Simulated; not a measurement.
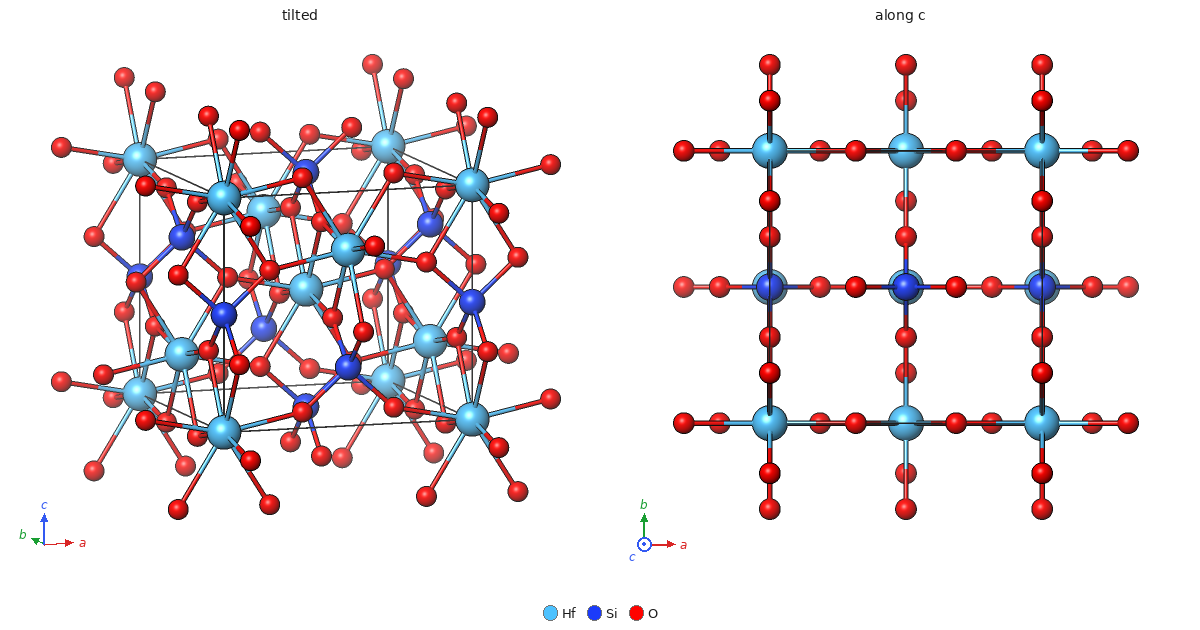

Structure drawing (ball-and-stick), viewed slightly off an axis and along the c axis. The frame is the conventional unit cell; atoms at its boundary are shown with their periodic copies. A few atoms beyond the faces are included.

HfSiO₄, space group I4_1/amd (No. 141), a = 6.65 Å, b = 6.65 Å, c = 6.01 Å, α = 90.00°, β = 90.00°, γ = 90.00°.

The calculation used DFT PBE, scalar-relativistic, plane waves, PAW, with cutoff 420 eV, k-points about 0.50 Å⁻¹ apart, Gaussian smearing of 0.01 eV, no spin polarisation.

Predict the gap.

An insulator at this level, with a gap of 5.32 eV on the k-mesh (the true edges may lie between mesh points, so the gap can be somewhat smaller).

Under what pressure is the structure?

The computed pressure is 0.0 GPa, close to zero.

Origin of the cell: a structure as deposited in the Crystallography Open Database. Earlier steps of the study, as a rule a relaxation of our own, may have changed the cell and positions, so they can lie some per cent off the listed ones. The program was used for an electronic-structure calculation on it.

Cost: the PBE single point behind this (36 atoms in its input) took 2.7 s (wall time) on 4 threads of Intel Xeon 6975P-C (Granite Rapids), with a peak memory of 1.6 GiB. The host was shared, so the time is rough. The program was a development build.
